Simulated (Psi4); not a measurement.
# C2H4O2 (acetic acid) at M06-2X/6-311+G(d,p)

What is the vertical ionisation energy of C2H4O2 (acetic acid) at M06-2X/6-311+G**? 

Program for the calculation: Psi4 1.11.

5 further runs of the same task are left out: 2 that didn't finish, 3 set aside as unsound or not needed.

**Experimental background.**

Acetic acid, CH₃COOH: gas-phase and matrix-isolation measurements

Gas-phase ¹H NMR gives both a property of the single molecule and the energetics of its pairing. In the monomer the OH proton resonates 3.76 ppm from the CH₃ protons, a difference obtained by extrapolating vapour data at 423 K to zero pressure [1]. A global fit to shifts measured between 25 and 100 °C gives, per mole of cyclic dimer formed, an enthalpy of −15.4 ± 0.5 kcal/mol and an entropy of −36.6 ± 1.5 cal/(mol K) at 1 atm; the fit is worse at lower temperature [1].

Earlier infrared, vapour-density and thermal-conductivity work, quoted in the same paper, puts the dimerisation enthalpy at about −15 kcal/mol [1], in agreement with the NMR result.

Infrared spectroscopy of acetic acid in solid xenon at 10 K shows a narrow band at 3535 cm⁻¹, assigned to the O–H stretch of isolated molecules, with DFT simulations aiding the band identification [2]. Anharmonicity places this fundamental below the harmonic frequency by roughly 200 cm⁻¹.

The vacuum-ultraviolet absorption spectrum of the gas has a band maximum near 148.5 nm, a value quoted from earlier work [2]. This is not an adiabatic excitation energy.

Gas-phase ion energetics, also quoted from earlier work, give a first ionisation energy of 10.62 ± 0.02 eV and a proton affinity of 783 ± 1 kJ/mol, the latter for protonation at the carbonyl oxygen [3].

Sources

[1] "Dimerization of Acetic Acid in the Gas Phase—NMR Experiments and Quantum-Chemical Calculations" (2020, doi:10.3390/molecules25092150)
[2] "UV-photoprocessing of acetic acid (CH3COOH)-bearing interstellar ice analogs" (2023, arXiv:2312.01845)
[3] "Proton affinities and ion enthalpies" (2017, doi:10.1177/1469066717728451)

This is context; the session makes no direct comparison.

### 1 The structure to begin with

C2H4O2: 8 atoms, total charge 0, spin state singlet. As SMILES, `CC(=O)O`. The coordinates come from a PBE0-D4/def2-TZVP relaxation. This is one conformer, not always the lowest.

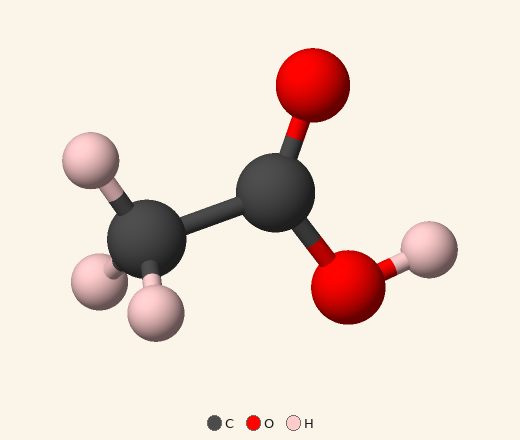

The structure, seen from a chosen angle (carbon dark grey, oxygen red, hydrogen pink).

### 2 The energy at M06-2X/6-311+G(d,p)

c2h4o2.xyz reads:

```xyz
8
C2H4O2
C     -0.014500     0.930100    -0.238800
C      0.292500    -0.474400     0.172400
O      1.373300    -0.900900     0.472400
O     -0.812400    -1.243900     0.171800
H     -0.453400     0.934500    -1.238300
H     -0.751800     1.361000     0.441100
H      0.897000     1.521400    -0.227000
H     -0.530700    -2.127900     0.446200
```

calc.py reads:

```python
import psi4

psi4.set_memory(1600000000)
psi4.set_num_threads(1)
psi4.set_output_file('psi4.out', False)

with open('c2h4o2.xyz') as f:
    atoms = ''.join(f.readlines()[2:])
m = psi4.geometry('0 1\n' + atoms + 'symmetry c1\nno_reorient\nno_com')

psi4.set_options({
    'basis': '6-311+G**',
    'reference': 'rks',
    'puream': True,
    'e_convergence': 1e-09,
    'd_convergence': 1e-08,
    'scf_type': 'pk',
    'dft_radial_points': 99,
    'dft_spherical_points': 590,
})

E, wfn = psi4.energy("m06-2x", return_wfn=True)
psi4.oeprop(wfn, "WIBERG_LOWDIN_INDICES", "MAYER_INDICES", "MULLIKEN_CHARGES", title="M06-2X")
print(f'total energy {E:.8f} hartree = {E * 27.211386:.5f} eV')
```

Command:

```
$ python calc.py
```

psi4.out:

```text
[...]
  Running in c1 symmetry.
[...]
  Nuclear repulsion =  121.695256622274343
[...]
  Multiplicity = 1
[...]
  Nalpha       = 16
  Nbeta        = 16
[...]
    Number of basis functions: 112
[...]
   @RKS iter   1:  -228.82040856448788   -3.66529e-01   6.91629e-03 DIIS/ADIIS
[...]
   @RKS iter  12:  -229.06469470002151   -1.22213e-12   2.10568e-09 DIIS
[...]
    Orbital Energies [Eh]
    ---------------------
    Doubly Occupied:
       1A    -19.676830     2A    -19.622957     3A    -10.685982
       4A    -10.554419     5A     -1.248815     6A     -1.151267
       7A     -0.864956     8A     -0.705599     9A     -0.587805
      10A     -0.573981    11A     -0.560818    12A     -0.486913
      13A     -0.479593    14A     -0.470077    15A     -0.405387
      16A     -0.364933
[...]
  @RKS Final Energy:  -229.06469470002151
   => Energetics <=
    Nuclear Repulsion Energy =            121.6952566222743428
    One-Electron Energy =                -552.9139880654536228
    Two-Electron Energy =                 216.3527955296653715
    DFT Exchange-Correlation Energy =     -14.1987587865075753
    Empirical Dispersion Energy =           0.0000000000000000
    VV10 Nonlocal Energy =                  0.0000000000000000
    Total Energy =                       -229.0646947000215050
[...]
 Multipole Moments:
 ------------------------------------------------------------------------------------
     Multipole            Electronic (a.u.)      Nuclear  (a.u.)        Total (a.u.)
 ------------------------------------------------------------------------------------
 L = 1.  Multiply by 2.5417464519 to convert [e a0] to [Debye]
 Dipole X            :        -10.6617855           10.0463510           -0.6154345
 Dipole Y            :         24.3096731          -24.0660402            0.2436330
 Dipole Z            :         -8.0648601            7.8937640           -0.1710961
 Magnitude           :                                                    0.6836596
[...]
  Mulliken Charges: (a.u.)
   Center  Symbol    Alpha    Beta     Spin     Total
       1     C     3.24970  3.24970  0.00000 -0.49940
       2     C     2.91432  2.91432  0.00000  0.17137
       3     O     4.16018  4.16018  0.00000 -0.32036
       4     O     4.10880  4.10880  0.00000 -0.21761
       5     H     0.40210  0.40210  0.00000  0.19579
       6     H     0.40211  0.40211  0.00000  0.19578
       7     H     0.40198  0.40198  0.00000  0.19605
       8     H     0.36081  0.36081  0.00000  0.27838
   Total alpha = 16.00000, Total beta = 16.00000, Total charge =  0.00000
[...]
```

Standard output:

```text
total energy -229.06469470 hartree = -6233.16783 eV
```

Run time: 44 s. Hardware: 1 thread of Intel Xeon Platinum 8488C (Sapphire Rapids), shared host; peak memory 0.65 GiB.

### 3 The doublet cation: energy and forces at UM06-2X/6-311+G(d,p)

calc.in reads:

```
memory 1600 MB

molecule {
  1 2
  C
  C 1 1.495311
  O 2 1.200013 1 125.97899
  O 2 1.346453 3 122.41665 1 179.99408
  H 1 1.091629 2 109.76219 3 121.13797
  H 1 1.091581 5 107.28544 2 -119.21769
  H 1 1.086557 6 110.18397 5 119.95974
  H 4 0.967526 2 106.44626 3 -0.0013
  symmetry c1
  no_reorient
  no_com
}

set {
  basis 6-311+G**
  reference uks
  puream true
  e_convergence 1e-09
  d_convergence 1e-08
  scf_type pk
  dft_radial_points 99
  dft_spherical_points 590
  maxiter 200
}

E, wfn = gradient("m06-2x", return_wfn=True)
oeprop(wfn, "LOWDIN_CHARGES", "DIPOLE", "QUADRUPOLE")
```

Command:

```
$ psi4 -n 1 calc.in calc.out
```

calc.out:

```text
[...]
  Running in c1 symmetry.
[...]
  Nuclear repulsion =  121.695241515313626
[...]
  Multiplicity = 2
[...]
  Nalpha       = 16
  Nbeta        = 15
[...]
    Number of basis functions: 112
[...]
   @UKS iter   1:  -228.51751103353953   -6.36320e-02   5.10605e-03 ADIIS/DIIS
[...]
   @UKS iter  15:  -228.66011542803599   -2.59774e-11   9.03060e-09 DIIS
[...]
   @S^2 Observed:                7.568607589E-01
[...]
    Orbital Energies [Eh]
    ---------------------
    Alpha Occupied:
       1A    -20.045274     2A    -19.969862     3A    -10.997951
       4A    -10.801250     5A     -1.603335     6A     -1.480291
       7A     -1.130525     8A     -0.982465     9A     -0.937678
      10A     -0.898223    11A     -0.871802    12A     -0.775370
      13A     -0.732024    14A     -0.731737    15A     -0.717261
      16A     -0.706278
    Alpha Virtual:
      17A     -0.251995    18A     -0.171377    19A     -0.130574
      20A     -0.108116    21A     -0.101160    22A     -0.088650
      23A     -0.072369    24A     -0.062575    25A     -0.050315
[...]
  @UKS Final Energy:  -228.66011542803599
   => Energetics <=
    Nuclear Repulsion Energy =            121.6952415153136258
    One-Electron Energy =                -543.4059465826449014
    Two-Electron Energy =                 207.0520195549287052
    DFT Exchange-Correlation Energy =     -14.0014299156334108
    Empirical Dispersion Energy =           0.0000000000000000
    VV10 Nonlocal Energy =                  0.0000000000000000
    Total Energy =                       -228.6601154280359935
[...]
  -Total Gradient:
     Atom            X                  Y                   Z
    ------   -----------------  -----------------  -----------------
       1        0.000016406858     0.023317959059     0.011172254465
       2        0.000013247781    -0.096811187241     0.029701454495
       3       -0.000003166799     0.036568480950    -0.020835420474
       4       -0.000005538685     0.050797790143     0.002880521825
       5        0.005045158419    -0.000686662341    -0.007227636004
       6       -0.005068810007    -0.000706887398    -0.007220891155
       7        0.000001650407     0.000795185308     0.003812415732
       8        0.000000890399    -0.013255893593    -0.012295332433
[...]
 Multipole Moments:
 ------------------------------------------------------------------------------------
     Multipole            Electronic (a.u.)      Nuclear  (a.u.)        Total (a.u.)
 ------------------------------------------------------------------------------------
 L = 1.  Multiply by 2.5417464519 to convert [e a0] to [Debye]
 Dipole X            :          0.0000720           -0.0001474           -0.0000754
 Dipole Y            :         -0.7379816            0.7732165            0.0352349
 Dipole Z            :          3.5268777           -3.6841599           -0.1572822
 Magnitude           :                                                    0.1611806
 L = 2.  Multiply by 1.3450342976 to convert [e a0^2] to [Debye ang]
 Quadrupole XX       :        -20.8376139            5.5196693          -15.3179446
 Quadrupole XY       :          0.0045771           -0.0048393           -0.0002622
[...]
```

Wall time 89 s (1 thread of Intel Xeon Platinum 8488C (Sapphire Rapids), shared host); peak memory 0.66 GiB.

### 4 Outcome

At M06-2X/6-311+G**:

| quantity | value |
| --- | --- |
| singlet C2H4O2: total energy | -229.06469 Eh |
| singlet C2H4O2: dipole moment | 1.74 D |
| singlet C2H4O2: HOMO energy | -9.93 eV |
| singlet C2H4O2: LUMO energy | 0.23 eV |
| singlet C2H4O2: HOMO–LUMO gap | 10.17 eV |
| doublet cation: total energy | -228.66012 Eh |
| doublet cation: HOMO energy (highest over α and β) | -19.12 eV |
| doublet cation: LUMO energy (lowest over α and β) | -12.11 eV |
| doublet cation: ⟨S²⟩ | 0.757 |
| doublet cation: largest force on an atom | 5.207 eV/Å |
| vertical ionisation energy (to the doublet cation) | 11.009 eV |

What this shows: Removing an electron at fixed nuclei costs 11.01 eV (254 kcal/mol). −ε(HOMO) before ionisation, 9.93 eV, is 1.08 eV below this ionisation energy.
